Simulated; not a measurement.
# NaTi₂O₄: crystal structure

NaTi₂O₄ (space group Pnma, No. 62), a = 9.227 Å, b = 2.922 Å and c = 10.721 Å. This is the relaxed structure, by PBEsol.

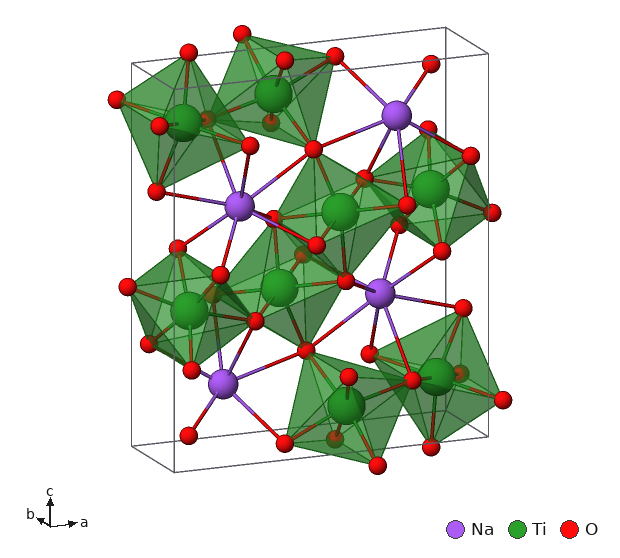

The Ti atoms sit inside the shaded polyhedra. The frame is the conventional cell. Atoms beyond the cell are drawn where they complete the neighbours of those inside.

Each Na has eight O neighbours, four at 2.36–2.37 Å and four at 2.53–2.58 Å. Around each Ti lie six O, at the corners of a distorted octahedron, 1.95–2.02 Å away. The TiO₆ octahedra share edges and corners with one another. Each O is bound to two Na and three Ti. Taken together, the bonds run through the whole crystal in three dimensions.

The conventional cell holds 4 formula units in 289.1 Å³, which makes a density of 4.20 g/cm³. The run says nothing on whether this crystal structure is the stable one.

The run (cell relaxation, PBEsol, spin-polarised, NaTi2O4, 28 atoms, k-mesh 4×13×4, cutoff 420 eV) took 34 min on 4 threads of Arm Neoverse N1, shared host.
